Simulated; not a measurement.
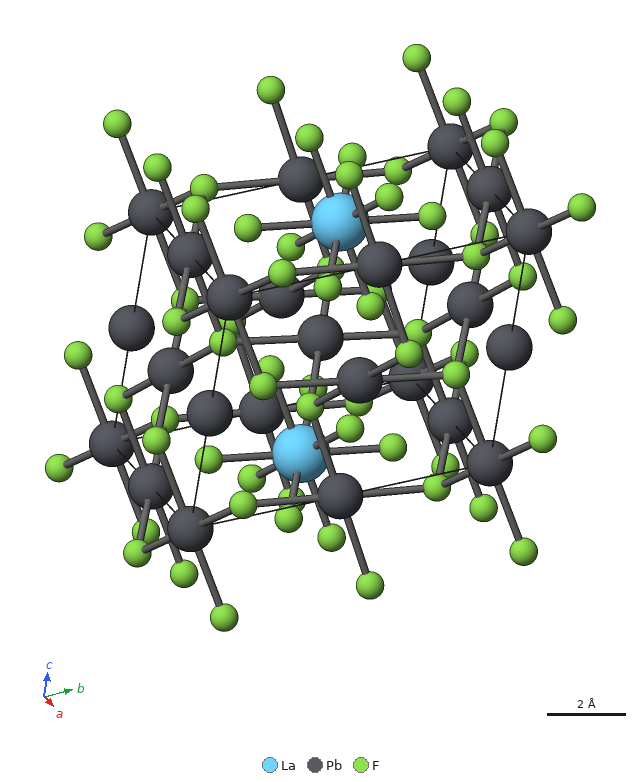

Figure 1. The structure (ball-and-stick view of the cell of the calculation, seen slightly off an axis; bonded neighbours outside the cell are drawn too).

## LaPb₇F₁₆: single-point calculation (part 1 of 2)

- system: LaPb₇F₁₆ (defect cell, 24 atoms in the cell)
- method: DFT, PBE, plane waves, PAW, spin-polarised

The structure derives from a Materials Project entry.

Input:
```yaml
crystal:
  lattice:
    - [0.0, 5.9997332285, -5.9997332285]
    - [5.9997332285, 5.9997332285, 0.0]
    - [5.9997332285, 0.0, -5.9997332285]
  atoms:
    - { symbol: La, position: [0.5, 0.5, 0.0], spin: 0.111 }
    - { symbol: Pb, position: [0.5, 0.0, 0.0] }
    - { symbol: Pb, position: [1.0, 0.5, 0.0] }
    - { symbol: Pb, position: [1.0, 0.0, 0.0] }
    - { symbol: Pb, position: [0.5, 0.5, 0.5] }
    - { symbol: Pb, position: [0.5, 0.0, 0.5] }
    - { symbol: Pb, position: [1.0, 0.5, 0.5] }
    - { symbol: Pb, position: [1.0, 0.0, 0.5] }
    - { symbol: F, position: [0.1282770092, 0.1282770092, 0.1151689723] }
    - { symbol: F, position: [0.1465754517, 0.6178081828, 0.1178081828], spin: 0.111 }
    - { symbol: F, position: [0.6178081828, 0.1465754517, 0.1178081828], spin: 0.111 }
    - { symbol: F, position: [0.6178081828, 0.6178081828, 0.1178081828], spin: 0.111 }
    - { symbol: F, position: [0.1282770092, 0.1282770092, 0.6282770092] }
    - { symbol: F, position: [0.1282770092, 0.6151689723, 0.6282770092] }
    - { symbol: F, position: [0.6151689723, 0.1282770092, 0.6282770092] }
    - { symbol: F, position: [0.6178081828, 0.6178081828, 0.6465754517], spin: 0.111 }
    - { symbol: F, position: [0.3821918172, 0.3821918172, 0.3534245483], spin: 0.111 }
    - { symbol: F, position: [0.3848310277, 0.8717229908, 0.3717229908] }
    - { symbol: F, position: [0.8717229908, 0.3848310277, 0.3717229908] }
    - { symbol: F, position: [0.8717229908, 0.8717229908, 0.3717229908] }
    - { symbol: F, position: [0.3821918172, 0.3821918172, 0.8821918172], spin: 0.111 }
    - { symbol: F, position: [0.3821918172, 0.8534245483, 0.8821918172], spin: 0.111 }
    - { symbol: F, position: [0.8534245483, 0.3821918172, 0.8821918172], spin: 0.111 }
    - { symbol: F, position: [0.8717229908, 0.8717229908, 0.8848310277] }
  host:
    lattice:
      - [0.0, 2.9998666143, 2.9998666143]
      - [2.9998666143, 0.0, 2.9998666143]
      - [2.9998666143, 2.9998666143, 0.0]
    atoms:
      - { symbol: Pb, position: [0.0, 0.0, 0.0] }
      - { symbol: F, position: [0.75, 0.75, 0.75] }
      - { symbol: F, position: [0.25, 0.25, 0.25] }
basis:
  ecutwfc: "200 eV"
  xc_grid: 2
kpoints:
  mp_grid: { grid: [2, 2, 2], shift: [0.0, 0.0, 0.0] }
hamiltonian:
  xc: pbe
scf:
  occupations: { method: gaussian, width: 0.02 }
  lower_state_search: "off"
  mixing: { preconditioner: none }
output:
  forces: true
  eigenvalues: true
magnetization:
  spin_polarized: true
```

Command:
```bash
dft run input.yaml --threads 8 --pin off --max-ram 14336MiB --backend cpu --events-out ev --progress --plain --runs-dir out
```

What the program printed:
```
Warning: basis.ecutwfc = 200 eV is below the records' recommended 420 eV, and the density's cutoff is lower with it unless basis.ecutrho_ratio is high enough to keep the records' density cutoff: compare with a run at a higher cutoff
Engine: dft, aarch64-unknown-linux-gnu
Pseudopotentials: kind: paw
Pseudopotential: La, paw, valence charge 11, recommended cutoff 420 eV (normal), La.paw
Pseudopotential: Pb, paw, valence charge 14, recommended cutoff 420 eV (normal), Pb.paw
Pseudopotential: F, paw, valence charge 7, recommended cutoff 420 eV (normal), F.paw
Functional definition: PBE
  parameter kappa = 0.804
  parameter beta = 0.06672455060314922
  exchange = pbe_x(kappa = kappa, mu = beta*pi^2/3)
  correlation = pbe_c(beta = beta)
Crystal: 24 atoms, lattice volume = 431.942 Å³
Basis set: ecut = 200 eV, 2733 PW (Γ), exchange–correlation on 80×80×80 points (8 copies of the dense FFT grid, shifted against one another)
Bands: 135, of which v1, the nominal top of the filled ones, is band 111 counted from 1 (110 counted from 0)
Symmetry: 48 space group operations
Space group: Fm-3m (ITA 225), of the structure as read, at distance tolerance 7.6e-5 Å
Magnetic group: BNS 225.116 (UNI 1618), of the structure as read, at distance tolerance 7.6e-5 Å
k-points: 3 of 8
Non-local potential: La, projectors of the file, l = 0: 3, l = 1: 2, l = 2: 2, l = 3: 3
Non-local potential: Pb, projectors of the file, l = 0: 2, l = 1: 2, l = 2: 2, l = 3: 2
Non-local potential: F, projectors of the file, l = 0: 2, l = 1: 2, l = 2: 1
PAW form: soft (Blöchl's): semilocal exchange-correlation on the pseudo side does not see the compensation charge
PAW one-centre angular grid: La, 590 points (default); XC on 64 Gauss nodes
PAW one-centre angular grid: Pb, 590 points (default); XC on 64 Gauss nodes
PAW one-centre angular grid: F, 110 points (default); XC on 64 Gauss nodes
Initial density: superposition of atomic densities (chi_scale 0.1, normalization cell, long waves kept (reshape's long-wave potential 0.03 eV rms))
Starting moments: Σ|m| = 0.999 μB on 9 of 24 sites
Initial wavefunctions: pseudopotential atomic-orbital guess
Functional: x = pbe(κ = 0.804, μ = 0.2195149727645171), c = pbe(β = 0.06672455060314922)
SCF iter   1: F=—  HF=-102383.157703 eV  |F-HF|=—  |Δ(HF+E_count)|=         —  Δρ=2.13e-1 (↑2.13e-1 ↓1.88e-1)  dr2=9.16e2  dr2_m=1.11e0  M=1.458 μB ∫|m|=1.527 μB  β_m=0.30  ethr=3.10e-3  ⟨swp⟩=6.0  Hψ=3243  notcnv=0  defer=15
SCF iter   2: F=—  HF=-102482.184842 eV  |F-HF|=—  |Δ(HF+E_count)|=    9.90e1  Δρ=1.06e-1 (↑1.06e-1 ↓9.65e-2)  dr2=6.10e2  dr2_m=1.77e-1  M=0.012 μB ∫|m|=0.195 μB  β_m=0.30  ethr=3.10e-3  ⟨swp⟩=4.0  Hψ=2162  notcnv=0  defer=100
SCF iter   3: F=—  HF=-102361.468228 eV  |F-HF|=—  |Δ(HF+E_count)|=    1.21e2  Δρ=5.48e-2 (↑5.48e-2 ↓5.01e-2)  dr2=4.95e1  dr2_m=9.51e-2  M=0.000 μB ∫|m|=0.106 μB  β_m=0.30  ethr=3.10e-3  ⟨swp⟩=3.7  Hψ=2007  notcnv=0  defer=104
SCF iter   4: F=—  HF=-102350.404082 eV  |F-HF|=—  |Δ(HF+E_count)|=    1.11e1  Δρ=4.17e-2 (↑4.17e-2 ↓3.78e-2)  dr2=2.59e1  dr2_m=4.84e-2  M=0.000 μB ∫|m|=0.083 μB  β_m=0.30  ethr=3.10e-3  ⟨swp⟩=2.3  Hψ=1558  notcnv=0  defer=98
SCF iter   5: F=—  HF=-102341.690465 eV  |F-HF|=—  |Δ(HF+E_count)|=    8.71e0  Δρ=4.30e-2 (↑4.30e-2 ↓1.73e-2)  dr2=2.25e1  dr2_m=8.87e-1  M=0.999 μB ∫|m|=1.039 μB  β_m=0.30  ethr=3.10e-3  ⟨swp⟩=3.0  Hψ=2314  notcnv=0  defer=96
SCF iter   6: F=—  HF=-102338.540514 eV  |F-HF|=—  |Δ(HF+E_count)|=    3.15e0  Δρ=1.16e-2 (↑1.16e-2 ↓4.94e-3)  dr2=1.68e0  dr2_m=1.30e-1  M=0.014 μB ∫|m|=0.058 μB  β_m=0.30  ethr=3.10e-3  ⟨swp⟩=2.3  Hψ=1658  notcnv=0  defer=102
SCF iter   7: F=—  HF=-102337.963899 eV  |F-HF|=—  |Δ(HF+E_count)|=   5.77e-1  Δρ=6.06e-3 (↑6.06e-3 ↓3.61e-3)  dr2=2.51e-1  dr2_m=6.15e-2  M=0.016 μB ∫|m|=0.037 μB  β_m=0.30  ethr=7.62e-4  ⟨swp⟩=2.3  Hψ=1566  notcnv=0  defer=104
Mixer restart at iter 7: flushing history
spin-set hold released at iteration 7 (site moments contracting): the magnetisation degrees of freedom join the quasi-Newton model from the next iteration; the mixer history was flushed
SCF iter   8: F=—  HF=-102337.892949 eV  |F-HF|=—  |Δ(HF+E_count)|=   7.10e-2  Δρ=4.00e-3 (↑4.00e-3 ↓3.00e-3)  dr2=5.64e-2  dr2_m=3.07e-2  M=0.015 μB ∫|m|=0.029 μB  β_m=0.48  ethr=1.14e-4  ⟨swp⟩=2.5  Hψ=1394  notcnv=0  defer=102
SCF iter   9: F=—  HF=-102337.891257 eV  |F-HF|=—  |Δ(HF+E_count)|=   1.69e-3  Δρ=1.18e-3 (↑1.18e-3 ↓1.12e-3)  dr2=3.57e-3  dr2_m=2.95e-3  M=0.012 μB ∫|m|=0.016 μB  β_m=0.59  ethr=2.55e-5  ⟨swp⟩=3.5  Hψ=1614  notcnv=0  defer=104
SCF iter  10: F=—  HF=-102337.893227 eV  |F-HF|=—  |Δ(HF+E_count)|=   1.97e-3  Δρ=3.84e-4 (↑2.97e-4 ↓3.84e-4)  dr2=1.55e-3  dr2_m=2.50e-5  M=0.012 μB ∫|m|=0.012 μB  β_m=0.49  ethr=1.61e-6  ⟨swp⟩=2.2  Hψ=1397  notcnv=0  defer=104
SCF iter  11: F=—  HF=-102337.892769 eV  |F-HF|=—  |Δ(HF+E_count)|=   4.58e-4  Δρ=4.98e-5 (↑4.98e-5 ↓4.72e-5)  dr2=1.60e-5  dr2_m=4.21e-6  M=0.012 μB ∫|m|=0.013 μB  β_m=0.57  ethr=7.00e-7  ⟨swp⟩=2.0  Hψ=1368  notcnv=0  defer=104
SCF iter  12: F=—  HF=-102337.890753 eV  |F-HF|=—  |Δ(HF+E_count)|=   2.02e-3  Δρ=1.94e-5 (↑1.90e-5 ↓1.94e-5)  dr2=2.56e-6  dr2_m=6.78e-7  M=0.015 μB ∫|m|=0.015 μB  β_m=0.57  ethr=7.22e-9  ⟨swp⟩=2.7  Hψ=1468  notcnv=0  defer=104
SCF iter  13: F=—  HF=-102337.890754 eV  |F-HF|=—  |Δ(HF+E_count)|=   9.27e-7  Δρ=1.18e-5 (↑1.15e-5 ↓1.18e-5)  dr2=4.29e-7  dr2_m=3.05e-7  M=0.017 μB ∫|m|=0.017 μB  β_m=0.69  ethr=1.16e-9  ⟨swp⟩=2.0  Hψ=1320  notcnv=0  defer=104
SCF iter  14: F=—  HF=-102337.890755 eV  |F-HF|=—  |Δ(HF+E_count)|=   1.38e-6  Δρ=9.16e-6 (↑9.16e-6 ↓8.85e-6)  dr2=1.10e-7  dr2_m=2.89e-7  M=0.021 μB ∫|m|=0.022 μB  β_m=0.82  ethr=4.52e-11  ⟨swp⟩=10.7  Hψ=4024  notcnv=0
SCF iter  15: F=—  HF=-102337.890757 eV  |F-HF|=—  |Δ(HF+E_count)|=   1.71e-6  Δρ=1.08e-5 (↑1.07e-5 ↓1.08e-5)  dr2=2.32e-9  dr2_m=4.59e-7  M=0.027 μB ∫|m|=0.028 μB  β_m=0.91  ethr=4.52e-11  ⟨swp⟩=5.0  Hψ=2735  notcnv=0
SCF iter  16: F=—  HF=-102337.890757 eV  |F-HF|=—  |Δ(HF+E_count)|=   4.12e-7  Δρ=1.04e-5 (↑1.03e-5 ↓1.04e-5)  dr2=1.51e-8  dr2_m=4.21e-7  M=0.026 μB ∫|m|=0.026 μB  β_m=0.95  ethr=1.05e-12  ⟨swp⟩=3.0  Hψ=1860  notcnv=0
SCF iter  17: F=—  HF=-102337.890754 eV  |F-HF|=—  |Δ(HF+E_count)|=   2.67e-6  Δρ=6.38e-6 (↑6.38e-6 ↓6.36e-6)  dr2=3.27e-8  dr2_m=1.58e-7  M=0.016 μB ∫|m|=0.016 μB  β_m=0.98  ethr=1.05e-12  ⟨swp⟩=5.0  Hψ=2901  notcnv=0
iter 18 did not close the SCF: its close was put off for a magnetic moment that had not settled (scf_convergence_deferred on its scf_iter line)
SCF iter  18: F=-102337.890753 eV  HF=-102337.890753 eV  |F-HF|=9.42e-8  |Δ(HF+E_count)|=   1.28e-6  Δρ=2.90e-6 (↑2.89e-6 ↓2.90e-6)  dr2=1.61e-9  dr2_m=3.30e-8  M=0.007 μB ∫|m|=0.007 μB  β_m=0.99  ethr=1.05e-12  ⟨swp⟩=5.0  Hψ=2894  notcnv=0
iter 19 did not close the SCF: its close was put off for a magnetic moment that had not settled (scf_convergence_deferred on its scf_iter line)
SCF iter  19: F=-102337.890752 eV  HF=-102337.890752 eV  |F-HF|=6.84e-10  |Δ(HF+E_count)|=   3.34e-7  Δρ=3.06e-7 (↑3.00e-7 ↓3.06e-7)  dr2=3.57e-10  dr2_m=3.21e-10  M=0.001 μB ∫|m|=0.001 μB  β_m=0.94  ethr=1.00e-12  ⟨swp⟩=2.0  Hψ=3098  notcnv=0
SCF iter  20: F=-102337.890752 eV  HF=-102337.890752 eV  |F-HF|=2.91e-11  |Δ(HF+E_count)|=   3.57e-9  Δρ=6.76e-8 (↑6.76e-8 ↓4.46e-8)  dr2=4.29e-11  dr2_m=9.82e-13  M=-0.000 μB ∫|m|=0.000 μB  ethr=1.00e-12  ⟨swp⟩=1.3  Hψ=2277  notcnv=0
WARN: the starting moments were not kept: the SCF closed with an absolute magnetisation of 1.2e-5 μB, where they sum to 0.999 μB in size (9 sites). That is at most 0.1 of that sum. Measured as dr2_m measures the in/out step, that magnetisation stands 1.9e-12 eV from none, at or under the dr2_threshold of 1.0e-7 eV: it is no larger than a step whose dr2_m would equal this threshold. The system may hold no moment; this SCF shows only that its start led to no more than that. To try another start: raise the starting moments (crystal.atoms[].spin, magnetization.per_species, magnetization.initial_magnetization, or on a non-collinear deck that types none of these the spinor_matrix: blocks that start its atoms; where the total moment is fixed, keep their sum and leave initial_magnetization as it is; typed ones take the place of any that the run laid by itself, positive ones on a crystal's lanthanoids without a Hubbard term where scf.initial_density.shell_occupations: [] is typed) or, if the notice of its spin-set hold's release reads "site moments contracting" or "site moments show no strong build", lengthen the hold (scf.mixing.spin_hold: { on: { confirm: 4 } }). Each may lead to a state that holds a moment. A second SCF, from the converged charge density, with the starting moments and any scf.initial_density.shell_occupations laid on it anew, would have followed, and was not run: the deck does not ask for one (magnetization.retry_lost_moments is false, the default). To let it run, set magnetization.retry_lost_moments: true and run the deck again, where that key's refused combinations let it; where memory then withholds it, that run's warning says so.
The SCF converged. Along the directions that its mixing steps explored, a Ritz value of the dielectric operator 1 − χ₀K read negative at each of the last 4 readings (its real part and the size of its imaginary part sum to between -0.28 and -0.27).
SCF 1 converged in 20 iterations: F = -102337.890752 eV  dr2 = 4.29e-11
  greatest PAW one-centre occupation: 1.038 electrons in one spin orbital (limit 2), on the Pb atom at site 7 (counted from 0), in its partial waves of l = 2
```

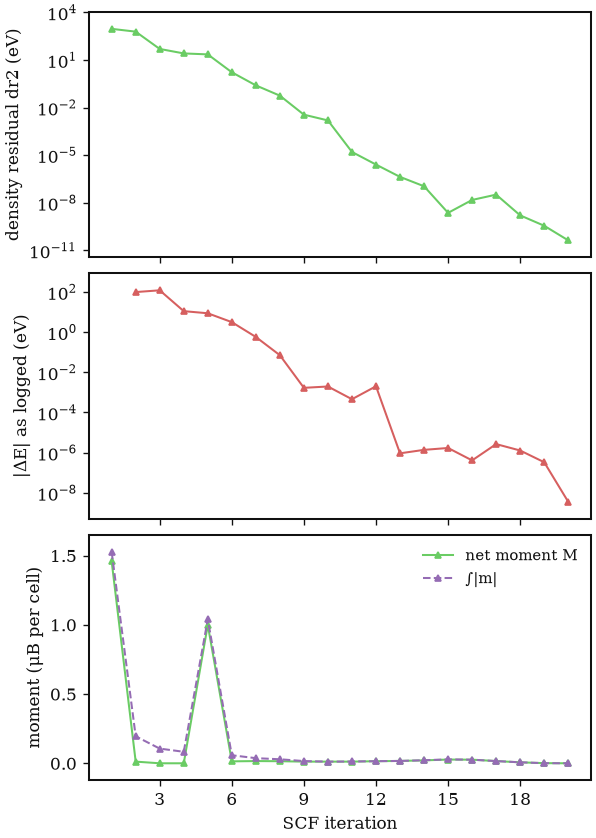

Figure 2. Convergence of the self-consistent field: density residual dr2, size of the energy change and magnetic moment against the SCF iteration. The residual falls unevenly and jumps up by a factor of two or more 2 times on the way down. The net moment goes from 1.5 to 0.0 μB per cell, and ∫|m| falls to zero.

```
No search for a lower state was made along the close's negative reading: the deck asks for none (scf.lower_state_search: off) (following: asked_to_warn; scf.lower_state_search in the input reference).
SCF converged after 20 iterations
Magnetization: -0.0000 μB (110.5000 up, 110.5000 down)
Absolute magnetization: 0.0000 μB (∫|ρ↑−ρ↓|, with the PAW one-centre terms)
Spin contamination: 0.0000 ħ² per cell (⟨S²⟩ above its minimum at these occupations)
```

Cost: the run behind this (24 atoms in its input) took 4 s (wall time) on 8 threads of Arm Neoverse V1, with a peak memory of 0.76 GiB. The machine was shared, and the program was a development build.
